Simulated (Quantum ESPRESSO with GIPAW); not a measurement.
# 1H NMR parameters across crystals

All values are calculated: GIPAW with PBEsol, plane-wave PAW files from pslibrary 1.0.0 recipes, without spin-orbit coupling (Quantum ESPRESSO with GIPAW, a patched development version). To turn shieldings into shifts, lines fitted to measured solids are used. 1H: δ = (29.71 − σ) / 1.204, zero at TMS, fitted to 11 measured values, from Ca(BH4)2, Ca(OH)2, CsH2PO4, LiBH4, LiH, MgH2, NaH, NaOH and NH4H2PO4, with a scatter of 0.61 ppm r.m.s., with σ taken with the shape term of a sphere. Kinds of site that fitted badly were split off after the misses were seen, so the scatter is that of the points kept. Spans are on the shift scale, from tensors without the shape term.

Some cells are computed entries of the Materials Project and may be hypothetical forms.

One H site from each crystal (a cation's neighbours lie within 1.2 to 1.3 times its shortest bond, with room for larger anions, an anion's are the cations that count it, and covalent partners count by their radii):

```
 crystal  space group                       surroundings  neighbours  mean bond (Å)  δ_iso (ppm)  span (ppm)
   ScHO2       Cmc2_1  bound to O, H bond to O at 1.68 Å           1          1.013         8.39       19.66
  CH4N2O      P-42_1m  bound to N, H bond to O at 2.02 Å           1          1.026         5.56       13.44
 ReH4NO4       I4_1/a  bound to N, H bond to O at 1.83 Å           1          1.044         5.50       16.39
Li2H2SO5         P2_1  bound to O, H bond to O at 1.85 Å           1          0.991         4.56       22.06
  KHC3O2       P2_1/c                         bound to C           1          1.099         4.11        2.08
 C2H6O2S         Cmcm                         bound to C           1          1.100         2.33        6.02
 Ca(OH)2        P-3m1                         bound to O           1          0.977         1.70       11.53
 Al(OH)3          P-1  bound to O, H bond to O at 2.26 Å           1          0.977         1.45       13.54
    NaOH         Cmcm                         bound to O           1          0.976        -2.47       15.43
```

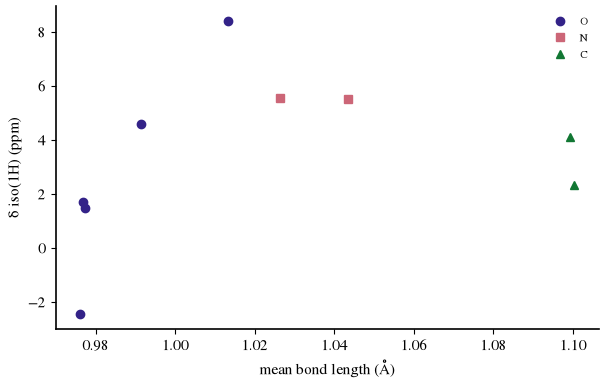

δ_iso against mean bond length, by kind of first shell.

Ranges by kind of site: N: 5.50 to 5.56 ppm (2 sites); C: 2.33 to 4.11 ppm (2 sites); O: -2.47 to 8.39 ppm (5 sites).

Q: What do these two sites give?

```
  crystal  space group  surroundings  neighbours  mean bond (Å)
BaH4Br2O2         C2/c    bound to O           1          0.995
  C3H9BO3       P6_3/m    bound to C           1          1.101
```

Calculated:

```
  crystal  space group  surroundings  neighbours  mean bond (Å)  δ_iso (ppm)  span (ppm)
BaH4Br2O2         C2/c    bound to O           1          0.995         4.22       20.76
  C3H9BO3       P6_3/m    bound to C           1          1.101         3.00        8.60
```

BaH4Br2O2 (C2/c) lies inside the range of the 5 listed sites of the same kind. C3H9BO3 (P6_3/m) lies inside the range of the 2 listed sites of the same kind.

Wall times in the study that this comes from, which may hold more runs than are used here (PBEsol), on shared hosts:

| program | run | formula | atoms | k-mesh | cutoff | hardware | runs | wall time |
| --- | --- | --- | --- | --- | --- | --- | --- | --- |
| Quantum ESPRESSO's pw.x | SCF | various | 5 to 32 | 3×3×2 to 6×6×5 | 55 Ry to 65 Ry | 4 MPI ranks of Arm Neoverse V1 | 8 | 28 s to 5.9 min each |
| Quantum ESPRESSO's gipaw.x | NMR shieldings | various | 5 to 32 | 3×3×2 to 7×7×7 | 55 Ry to 75 Ry | 4 MPI ranks of Arm Neoverse V1 | 9 | 2.2 to 72 min each |
| Quantum ESPRESSO | SCF | NaHO | 6 | 7×7×7 | 75 Ry | 4 MPI ranks of Arm Neoverse V1 | 1 | 1.7 min |
| Quantum ESPRESSO's gipaw.x | NMR shieldings | ReH4NO4; H6C2SO2 | 20 to 22 | 3×3×2 to 3×3×3 | 55 Ry to 60 Ry | 4 MPI ranks of Arm Neoverse V2 | 2 | 5.5 to 20 min each |
| Quantum ESPRESSO's pw.x | SCF | H6C2SO2 | 22 | 3×3×2 | 55 Ry | 4 MPI ranks of Arm Neoverse V2 | 1 | 82 s |

Each time is that of one step. Some steps read the files of earlier runs, which need not all be listed here.

[Logs are printed without paths, hosts, clocks, repeated set-up lines and the standing remarks that a program may print on its own settings, such as how far it seeks lower states.]

[Hosts, paths, dates, database ids (printed as entryN), source tags and the programs' standing remarks are cut or masked in the printed files.]

[This study's Quantum ESPRESSO runs used a patched development version (8.0dev).]
